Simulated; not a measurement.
## Run report: BSiNH3F, single-point calculation

System: BSiNH3F, SMILES FB1N[SiH2]1.
Method: UKS BHLYP/def2-mTZVP.

The geometry comes from this level: PBE0-D4/def2-TZVP. Figures and captions count atoms from 1; the log counts them from 0 in places.

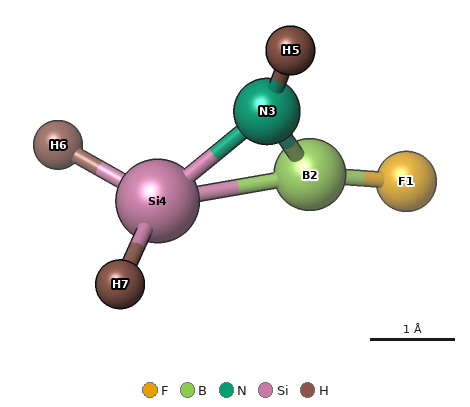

The input geometry (ball-and-stick view, seen at a tilt; atoms are numbered from 1 in the order of the input). Bond lengths as drawn: B–F 1.32 Å, B–N 1.38 Å, B–Si 1.92 Å, H–N 1.01 Å, H–Si 1.49 Å and N–Si 1.77 Å.

**Summary**

| quantity | value |
| --- | --- |
| outcome | converged |
| total energy | −12810.6784 eV |
| SCF solution under orbital rotations | stable |
| largest force (length of the vector) | 0.355 eV/Å |
| dipole moment | 1.78 D |
| hardware | 2 threads of Arm Neoverse V1, 23 GiB of memory available, shared host |
| wall time | 2.5 s (CPU time 4.8 s) |
| peak memory | 0.34 GiB |

**Input**
```yaml
crystal:
  periodic: [false, false, false]
  atoms:
    - {symbol: F, position_ang: [-0.871804, -2.140763, 0.801094]}
    - {symbol: B, position_ang: [-0.433067, -0.973421, 0.375122]}
    - {symbol: N, position_ang: [0.740208, -0.495002, -0.173607]}
    - {symbol: Si, position_ang: [-0.349502, 0.892477, -0.073105]}
    - {symbol: H, position_ang: [1.655503, -0.821386, -0.445430]}
    - {symbol: H, position_ang: [-0.757136, 1.487644, -1.372564]}
    - {symbol: H, position_ang: [0.077201, 1.982451, 0.842791]}
basis:
  gaussian: {orbitals: def2-mTZVP}
magnetization: {spin_polarized: true, initial_magnetization: 0}
hamiltonian: {xc: {name: BHLYP}}
output: {forces: true}
```

Command:
```bash
dft run in.yaml --threads 2 --pin off --events-out ev --progress --plain --max-ram 4352MiB
```

**What the program printed**
```
Functional definition: BHLYP
  name "BHLYP"
  cite "Becke, J. Chem. Phys. 98, 1372 (1993) doi:10.1063/1.464304"
  cite "Becke, Phys. Rev. A 38, 3098 (1988) doi:10.1103/PhysRevA.38.3098"
  cite "Lee, Yang & Parr, Phys. Rev. B 37, 785 (1988) doi:10.1103/PhysRevB.37.785"
  parameter a = 0.5
  exchange = (1 - a)*b88_x + a*exact_x
  correlation = lyp_c
768 factors; integrals over basis functions are off by at most 8.7e-4 eV
mean field evaluation 1: about -12804.9695 eV, gradient 3.9e1 eV
mean field evaluation 2: about -12802.1682 eV, gradient 4.5e1 eV
mean field evaluation 4: about -12810.6291 eV, gradient 2.4e0 eV
mean field evaluation 8: about -12810.6782 eV, gradient 6.9e-2 eV
mean field evaluation 16: about -12810.6782 eV, gradient 4.0e-5 eV
mean field -12810.67824996 eV, -470.7837422964 hartree, gradient 4.0e-5 eV, S^2 0.000000; 0 other end points of the search recorded, 0 dependent functions left out
the calculation of the forces begins
reference -12810.67840963 eV, -470.7837481644 hartree; 19, 19 occupied and 69, 69 virtual orbitals, 768 factors
Total energy: -12810.67840963 eV, -470.7837481644 hartree
Atom 0 at    -0.871804    -2.140763     0.801094 Å, force     0.073838     0.228444    -0.078849 eV/Å
Atom 1 at    -0.433067    -0.973421     0.375122 Å, force     0.331711    -0.060843    -0.111306 eV/Å
Atom 2 at     0.740208    -0.495002    -0.173607 Å, force    -0.277963    -0.117257     0.130844 eV/Å
Atom 3 at    -0.349502     0.892477    -0.073105 Å, force     0.159076     0.165529    -0.096872 eV/Å
Atom 4 at     1.655503    -0.821386    -0.445430 Å, force    -0.229165     0.065720     0.071643 eV/Å
Atom 5 at    -0.757136     1.487644    -1.372564 Å, force     0.051011    -0.093494     0.254051 eV/Å
Atom 6 at     0.077201     1.982451     0.842791 Å, force    -0.108508    -0.188099    -0.169511 eV/Å
Dipole moment:     0.260342     0.219371    -0.147052 e Å
```

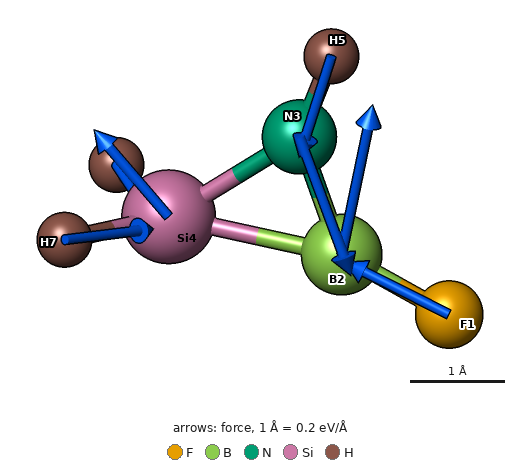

Forces on the atoms as blue arrows (ball-and-stick view, seen at a tilt; atoms are numbered from 1 in the order of the input). The largest act on B2 (0.36 eV/Å); N3 (0.33 eV/Å); H6, H7 (0.28 eV/Å); F1 (0.25 eV/Å), among others. The geometry is not a stationary point of this energy.

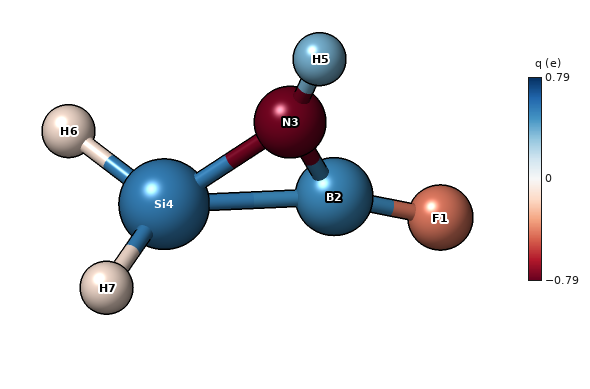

Mulliken charges, as the colour of each atom (ball-and-stick view, seen at a tilt; atoms are numbered from 1 in the order of the input). By element: F −0.41, B +0.50, N −0.76, Si +0.53 and H −0.11 to +0.36 e.
